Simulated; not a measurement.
# CH$_{4}$BClOSi: molecular dynamics (part 1 of 2)

The run: molecular dynamics of CH$_{4}$BClOSi. Method and program: RKS revPBE-d4/def2-SVP.

The geometry comes from this level: PBE0-D4/def2-TZVP.

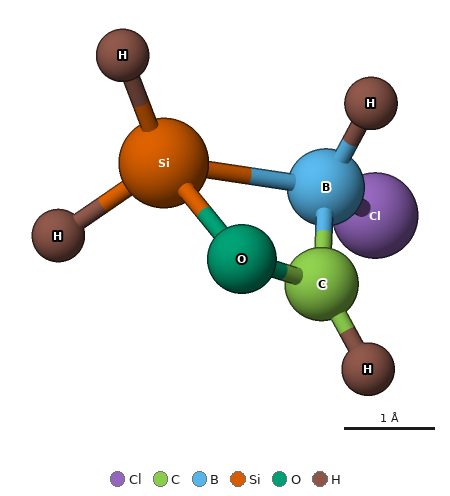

Figure 1. The starting structure (ball-and-stick view, seen at a tilt).

The input:
```yaml
crystal:
  periodic: [false, false, false]
  atoms:
    - {symbol: Cl, position_ang: [-0.238911, 2.258541, 1.448008]}
    - {symbol: C, position_ang: [-0.190119, 0.588012, -0.981512]}
    - {symbol: B, position_ang: [0.315922, 0.870670, 0.453535]}
    - {symbol: Si, position_ang: [-0.065372, -1.129426, 0.448055]}
    - {symbol: O, position_ang: [-0.100921, -0.672825, -1.274816]}
    - {symbol: H, position_ang: [-0.641134, 1.215035, -1.760579]}
    - {symbol: H, position_ang: [1.519208, 0.712694, 0.332587]}
    - {symbol: H, position_ang: [0.919415, -2.225196, 0.643627]}
    - {symbol: H, position_ang: [-1.429590, -1.663804, 0.673994]}
basis:
  gaussian: {orbitals: def2-SVP}
hamiltonian: {xc: {name: revPBE}, dispersion: d4}
md: {timestep: 1 fs, n_steps: 30, ensemble: nvt_nose_hoover, temperature: 1500, initial_velocities: maxwell_boltzmann, seed: 515}
```

Hardware: 4 threads of Arm Neoverse V1, 23 GiB of memory available, shared host.

Run as:
```bash
dft run in.yaml --threads 4 --pin off --events-out ev --progress --plain --max-ram 10444MiB
```

Log:
```
Functional definition: revPBE
  name "revPBE"
  cite "Zhang & Yang, Phys. Rev. Lett. 80, 890 (1998) doi:10.1103/PhysRevLett.80.890"
  cite "Perdew, Burke & Ernzerhof, Phys. Rev. Lett. 77, 3865 (1996) doi:10.1103/PhysRevLett.77.3865"
  parameter kappa = 1.245
  parameter beta = 0.06672455060314922
  exchange = pbe_x(kappa = kappa, mu = beta*pi^2/3)
  correlation = pbe_c(beta = beta)
1078 factors; their error is unknown
mean field evaluation 1: about -24206.6637 eV, gradient 4.3e1 eV
mean field evaluation 2: about -24196.5872 eV, gradient 7.6e1 eV
mean field evaluation 4: about -24211.2760 eV, gradient 8.9e0 eV
mean field evaluation 8: about -24211.4859 eV, gradient 2.1e-1 eV
mean field evaluation 16: about -24211.4206 eV, gradient 1.1e-4 eV
mean field -24211.42062750 eV, -889.7532969702 hartree, gradient 4.9e-5 eV, S^2 0.000000; 0 other end points of the search recorded, 0 dependent functions left out
the calculation of the forces begins
reference -24211.42066785 eV, -889.7532984531 hartree; 27, 27 occupied and 71, 71 virtual orbitals, 1078 factors
md step     0: t =     0.00 fs  T =  1500.0 K  F+E_penalty+E_count = -24212.08770536 eV  E_kin = 1.357230 eV  conserved = -24210.73047538 eV  (28 SCF iters)
these checks for a lower state are left out or cut short: starts, cluster_reference, orbital_swaps, neighbouring_geometries, increment
1078 factors; their error is unknown
mean field -24211.38491258 eV, -889.7519844713 hartree, gradient 8.0e-6 eV, S^2 0.000000; 0 other end points of the search recorded, 0 dependent functions left out
the calculation of the forces begins
reference -24211.38495279 eV, -889.7519859490 hartree; 27, 27 occupied and 71, 71 virtual orbitals, 1078 factors
md step     1: t =     1.00 fs  T =  1461.6 K  F+E_penalty+E_count = -24212.05191426 eV  E_kin = 1.322501 eV  conserved = -24210.72941460 eV  (32 SCF iters, 7 dispersion substeps)
[... from here on the SCF iterations and repeated set-up lines of each step are left out, up to the last step ...]
md step     2: t =     2.00 fs  T =  1339.3 K  F+E_penalty+E_count = -24211.93804952 eV  E_kin = 1.211867 eV  conserved = -24210.72619209 eV  (32 SCF iters, 7 dispersion substeps)
md step     3: t =     3.00 fs  T =  1183.4 K  F+E_penalty+E_count = -24211.79409721 eV  E_kin = 1.070808 eV  conserved = -24210.72333128 eV  (32 SCF iters, 7 dispersion substeps)
md step     4: t =     4.00 fs  T =  1040.9 K  F+E_penalty+E_count = -24211.66402527 eV  E_kin = 0.941849 eV  conserved = -24210.72228904 eV  (32 SCF iters, 7 dispersion substeps)
md step     5: t =     5.00 fs  T =   932.2 K  F+E_penalty+E_count = -24211.56569577 eV  E_kin = 0.843435 eV  conserved = -24210.72249104 eV  (32 SCF iters, 7 dispersion substeps)
md step     6: t =     6.00 fs  T =   855.9 K  F+E_penalty+E_count = -24211.49705168 eV  E_kin = 0.774477 eV  conserved = -24210.72297149 eV  (32 SCF iters, 7 dispersion substeps)
md step     7: t =     7.00 fs  T =   803.6 K  F+E_penalty+E_count = -24211.44998799 eV  E_kin = 0.727120 eV  conserved = -24210.72348447 eV  (32 SCF iters, 7 dispersion substeps)
md step     8: t =     8.00 fs  T =   765.2 K  F+E_penalty+E_count = -24211.41552476 eV  E_kin = 0.692361 eV  conserved = -24210.72405259 eV  (33 SCF iters, 7 dispersion substeps)
md step     9: t =     9.00 fs  T =   730.9 K  F+E_penalty+E_count = -24211.38470760 eV  E_kin = 0.661352 eV  conserved = -24210.72457205 eV  (33 SCF iters, 7 dispersion substeps)
md step    10: t =    10.00 fs  T =   693.1 K  F+E_penalty+E_count = -24211.35052744 eV  E_kin = 0.627139 eV  conserved = -24210.72498288 eV  (34 SCF iters, 7 dispersion substeps)
md step    11: t =    11.00 fs  T =   648.5 K  F+E_penalty+E_count = -24211.30956441 eV  E_kin = 0.586773 eV  conserved = -24210.72480672 eV  (33 SCF iters, 7 dispersion substeps)
md step    12: t =    12.00 fs  T =   606.4 K  F+E_penalty+E_count = -24211.26924681 eV  E_kin = 0.548652 eV  conserved = -24210.72306928 eV  (34 SCF iters, 7 dispersion substeps)
md step    13: t =    13.00 fs  T =   596.7 K  F+E_penalty+E_count = -24211.25803966 eV  E_kin = 0.539930 eV  conserved = -24210.72109017 eV  (33 SCF iters, 7 dispersion substeps)
md step    14: t =    14.00 fs  T =   646.4 K  F+E_penalty+E_count = -24211.30356482 eV  E_kin = 0.584863 eV  conserved = -24210.72227301 eV  (33 SCF iters, 7 dispersion substeps)
md step    15: t =    15.00 fs  T =   736.2 K  F+E_penalty+E_count = -24211.38779322 eV  E_kin = 0.666124 eV  conserved = -24210.72597008 eV  (34 SCF iters, 7 dispersion substeps)
md step    16: t =    16.00 fs  T =   811.1 K  F+E_penalty+E_count = -24211.45665120 eV  E_kin = 0.733899 eV  conserved = -24210.72794201 eV  (33 SCF iters, 7 dispersion substeps)
md step    17: t =    17.00 fs  T =   836.9 K  F+E_penalty+E_count = -24211.47783361 eV  E_kin = 0.757211 eV  conserved = -24210.72682845 eV  (30 SCF iters, 7 dispersion substeps)
md step    18: t =    18.00 fs  T =   822.9 K  F+E_penalty+E_count = -24211.46225618 eV  E_kin = 0.744569 eV  conserved = -24210.72498555 eV  (34 SCF iters, 7 dispersion substeps)
md step    19: t =    19.00 fs  T =   793.2 K  F+E_penalty+E_count = -24211.43374287 eV  E_kin = 0.717731 eV  conserved = -24210.72444149 eV  (31 SCF iters, 7 dispersion substeps)
md step    20: t =    20.00 fs  T =   758.1 K  F+E_penalty+E_count = -24211.40092022 eV  E_kin = 0.685983 eV  conserved = -24210.72452099 eV  (32 SCF iters, 7 dispersion substeps)
md step    21: t =    21.00 fs  T =   719.3 K  F+E_penalty+E_count = -24211.36413148 eV  E_kin = 0.650834 eV  conserved = -24210.72404904 eV  (33 SCF iters, 7 dispersion substeps)
md step    22: t =    22.00 fs  T =   683.4 K  F+E_penalty+E_count = -24211.32995767 eV  E_kin = 0.618323 eV  conserved = -24210.72356308 eV  (33 SCF iters, 7 dispersion substeps)
md step    23: t =    23.00 fs  T =   656.5 K  F+E_penalty+E_count = -24211.30472060 eV  E_kin = 0.594039 eV  conserved = -24210.72380308 eV  (33 SCF iters, 7 dispersion substeps)
md step    24: t =    24.00 fs  T =   635.2 K  F+E_penalty+E_count = -24211.28481089 eV  E_kin = 0.574767 eV  conserved = -24210.72438312 eV  (34 SCF iters, 7 dispersion substeps)
md step    25: t =    25.00 fs  T =   610.4 K  F+E_penalty+E_count = -24211.26155578 eV  E_kin = 0.552329 eV  conserved = -24210.72480877 eV  (32 SCF iters, 7 dispersion substeps)
md step    26: t =    26.00 fs  T =   575.8 K  F+E_penalty+E_count = -24211.22906975 eV  E_kin = 0.521022 eV  conserved = -24210.72487873 eV  (33 SCF iters, 7 dispersion substeps)
md step    27: t =    27.00 fs  T =   533.5 K  F+E_penalty+E_count = -24211.18874870 eV  E_kin = 0.482725 eV  conserved = -24210.72408807 eV  (31 SCF iters, 7 dispersion substeps)
md step    28: t =    28.00 fs  T =   501.3 K  F+E_penalty+E_count = -24211.15644796 eV  E_kin = 0.453626 eV  conserved = -24210.72209939 eV  (33 SCF iters, 7 dispersion substeps)
md step    29: t =    29.00 fs  T =   513.4 K  F+E_penalty+E_count = -24211.16446870 eV  E_kin = 0.464514 eV  conserved = -24210.72048713 eV  (34 SCF iters, 7 dispersion substeps)
these checks for a lower state are left out or cut short: starts, cluster_reference, orbital_swaps, neighbouring_geometries, increment
1078 factors; their error is unknown
mean field -24210.60555908 eV, -889.7233437584 hartree, gradient 1.4e-5 eV, S^2 0.000000; 0 other end points of the search recorded, 0 dependent functions left out
the calculation of the forces begins
reference -24210.60560050 eV, -889.7233452807 hartree; 27, 27 occupied and 71, 71 virtual orbitals, 1078 factors
1078 factors; their error is unknown
mean field evaluation 256: about -24210.6557 eV, gradient 2.0e0 eV
mean field -24210.60555908 eV, -889.7233437584 hartree, gradient 1.4e-5 eV, S^2 0.000000; 1 other end points of the search recorded, 0 dependent functions left out
the calculation of the forces begins
reference -24210.60560050 eV, -889.7233452807 hartree; 27, 27 occupied and 71, 71 virtual orbitals, 1078 factors
md step    30: t =    30.00 fs  T =   593.1 K  F+E_penalty+E_count = -24211.23665570 eV  E_kin = 0.536667 eV  conserved = -24210.72195936 eV  (29 SCF iters, 7 dispersion substeps)
```

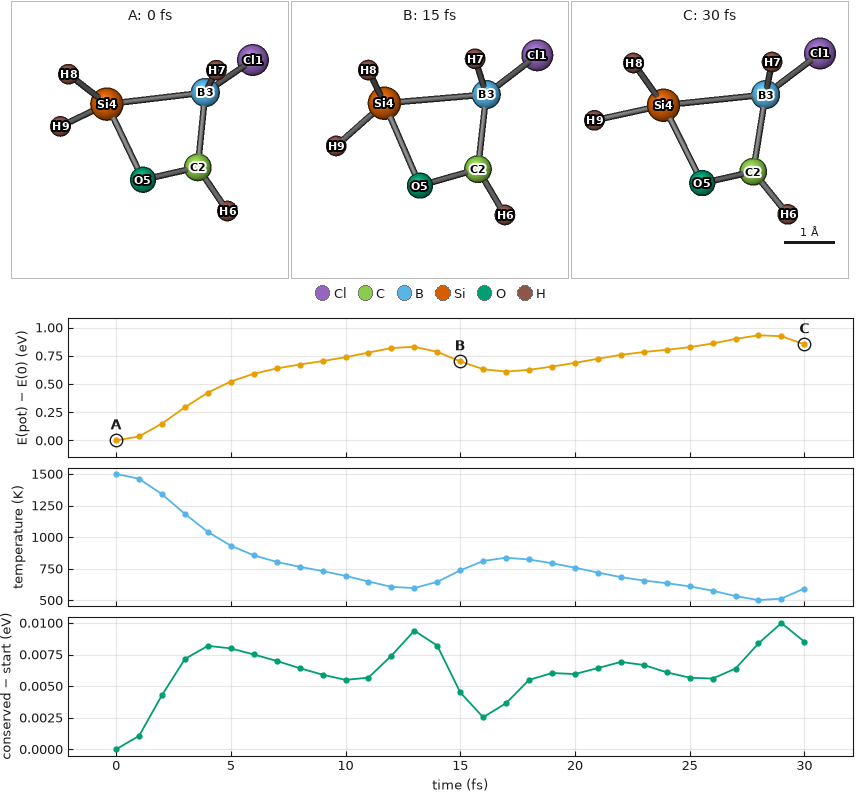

Figure 2. Frames of the molecular dynamics (ball-and-stick, seen at a tilt) above the curves, on which the letters mark them. The trajectory kept here has 31 frames over 30 fs. The temperature starts at 1500 K, ranges from 501 to 1500 K and averages 674 K over the second half. The potential energy ends 0.851 eV above its first value. The conserved quantity stays within 0.01 eV. After an unweighted best fit of the last frame on the first, the root-mean-square displacement is 0.27 Å, and H9 has moved furthest (0.55 Å).

```
Total energy: -24211.23669713 eV, -889.7465376537 hartree
Atom 0 at    -0.198921     2.405888     1.549423 Å, force    -0.249993    -1.071578    -0.954728 eV/Å
Atom 1 at    -0.243981     0.477548    -1.066608 Å, force     0.693780     3.236468     0.819712 eV/Å
Atom 2 at     0.165684     0.911320     0.464457 Å, force    -0.542742    -0.736059    -0.422137 eV/Å
Atom 3 at    -0.074888    -1.221321     0.409039 Å, force    -1.759538     0.697188     0.838143 eV/Å
Atom 4 at    -0.048557    -0.743132    -1.393601 Å, force     0.240746    -1.560375     0.522059 eV/Å
Atom 5 at    -0.538247     1.152241    -1.905520 Å, force    -0.363457    -0.094297    -0.076395 eV/Å
Atom 6 at     1.372139     0.695102     0.583416 Å, force     0.116342    -0.241189    -0.443324 eV/Å
Atom 7 at     0.917031    -2.089478     0.879915 Å, force     2.401837    -1.084928     0.258246 eV/Å
Atom 8 at    -1.102400    -2.344482     0.634454 Å, force    -0.536975     0.854769    -0.541576 eV/Å
Dipole moment:    -0.041587    -0.334019    -0.382752 e Å
```

Trajectory as extended XYZ (Å, eV, eV/Å), 23 of the 31 frames kept, from step=0 to step=30:
```
9
Properties=species:S:1:pos:R:3:forces:R:3 step=0 time_fs=0.0 energy=-24212.08771 temperature=1500.0
Cl   -0.2389    2.2585    1.4480   -0.0988   0.2859   0.2469
C    -0.1901    0.5880   -0.9815    0.0315   0.7666   0.2081
B     0.3159    0.8707    0.4535   -0.2255   0.2433   0.1909
Si   -0.0654   -1.1294    0.4481    0.1371  -0.2264   0.8736
O    -0.1009   -0.6728   -1.2748    0.0551  -0.9931  -1.1640
H    -0.6411    1.2150   -1.7606   -0.2567   0.3902  -0.4219
H     1.5192    0.7127    0.3326    0.4516  -0.0991  -0.0099
H     0.9194   -2.2252    0.6436    0.2167  -0.2768   0.0335
H    -1.4296   -1.6638    0.6740   -0.3110  -0.0908   0.0429
9
Properties=species:S:1:pos:R:3:forces:R:3 step=1 time_fs=1.0 energy=-24212.05191 temperature=1461.6
Cl   -0.2384    2.2662    1.4543   -0.0252   0.1400   0.0897
C    -0.1799    0.5768   -0.9904   -0.4733   1.4874   0.3333
B     0.3092    0.8734    0.4504   -0.1482   0.1753   0.1826
Si   -0.0679   -1.1333    0.4503    1.2720  -0.3001   0.6384
O    -0.1041   -0.6758   -1.2807    0.1937  -1.3967  -1.2322
H    -0.6779    1.2179   -1.7452   -0.0180   0.1572  -0.2794
H     1.5068    0.6644    0.3409    0.4688  -0.0222   0.0680
H     1.0096   -2.2121    0.6288   -0.4633   0.2009   0.0100
H    -1.4167   -1.6428    0.6155   -0.8066  -0.4417   0.1895
9
Properties=species:S:1:pos:R:3:forces:R:3 step=3 time_fs=3.0 energy=-24211.79410 temperature=1183.4
Cl   -0.2374    2.2817    1.4668    0.1148  -0.1436  -0.2013
C    -0.1612    0.5584   -1.0073   -1.4878   2.6247   0.4055
B     0.2956    0.8793    0.4446    0.3156  -0.0375   0.1614
Si   -0.0714   -1.1413    0.4555    2.5980  -0.2422   0.2316
O    -0.1101   -0.6845   -1.2949    0.4154  -1.8522  -1.2355
H    -0.7491    1.2254   -1.7207    0.5673  -0.3698   0.0613
H     1.4943    0.5682    0.3603    0.1560   0.2154   0.2221
H     1.1713   -2.1773    0.5994   -1.4623   0.6555   0.0423
H    -1.4176   -1.6160    0.5049   -1.2169  -0.8503   0.3127
9
Properties=species:S:1:pos:R:3:forces:R:3 step=4 time_fs=4.0 energy=-24211.66402 temperature=1040.9
Cl   -0.2368    2.2894    1.4730    0.1776  -0.2784  -0.3324
C    -0.1534    0.5522   -1.0152   -1.8478   2.8076   0.4834
B     0.2891    0.8823    0.4420    0.5829  -0.1660   0.1559
Si   -0.0719   -1.1455    0.4582    2.5486  -0.2205   0.0330
O    -0.1127   -0.6905   -1.3030    0.4969  -1.8278  -1.1425
H    -0.7780    1.2249   -1.7083    0.7726  -0.5075   0.1089
H     1.4912    0.5225    0.3729   -0.0687   0.3605   0.2791
H     1.2331   -2.1511    0.5852   -1.7327   0.6721   0.0830
H    -1.4352   -1.6141    0.4539   -0.9294  -0.8401   0.3315
9
Properties=species:S:1:pos:R:3:forces:R:3 step=5 time_fs=5.0 energy=-24211.56570 temperature=932.2
Cl   -0.2362    2.2971    1.4791    0.2338  -0.4066  -0.4528
C    -0.1471    0.5483   -1.0228   -2.0574   2.6821   0.6118
B     0.2831    0.8851    0.4394    0.7993  -0.2852   0.1560
Si   -0.0715   -1.1497    0.4609    2.1449  -0.2163  -0.1969
O    -0.1151   -0.6976   -1.3119    0.5614  -1.6265  -0.9804
H    -0.7994    1.2197   -1.6948    0.8640  -0.5196   0.0496
H     1.4875    0.4803    0.3881   -0.2665   0.4997   0.3160
H     1.2784   -2.1186    0.5718   -1.8703   0.5990   0.1306
H    -1.4617   -1.6203    0.4060   -0.4092  -0.7265   0.3661
```

The run behind this (9 atoms in its input) took 30 s of wall time on 4 threads of Arm Neoverse V1. The machine was shared with other jobs. The program was a development build.
